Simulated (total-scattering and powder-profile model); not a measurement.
# How far must one measure? G(r) of Cs₂MnS₂ and the range of Q

Cs₂MnS₂ in the monoclinic space group C2/c, a = 15.374 Å, b = 7.372 Å, c = 6.513 Å and β = 115.0° (computed by DFT). G(r) was computed from the structure for X-rays, with the data cut at Q = 8, 22 and 35 Å⁻¹.

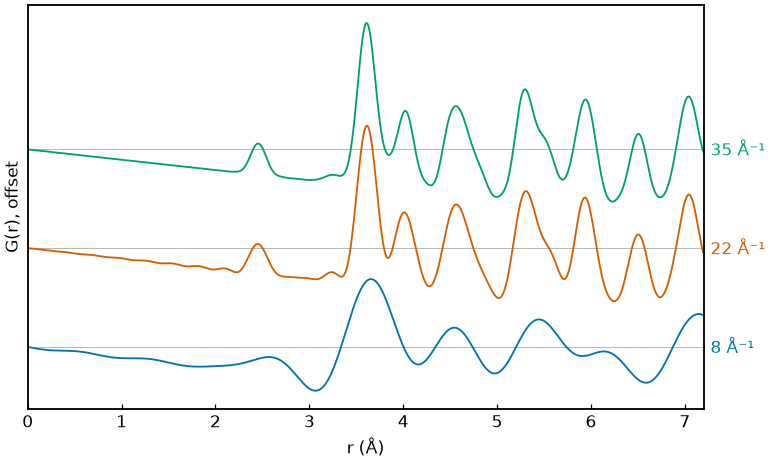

Two distances can be told apart only if they differ by about π/Q_max, which is 0.39 Å at 8 Å⁻¹ and 0.09 Å at 35 Å⁻¹. Thermal motion sets another limit: the pairs at the first distance alone give a peak about 0.19 Å wide, however far the data go. The cut also leaves ripples around every peak, with a period of about 2π/Q_max, 0.79 Å in the lowest curve. They are no distances, though they look like small peaks. The structure is taken as given: this run doesn't tell whether it is the form that the compound takes at room conditions.
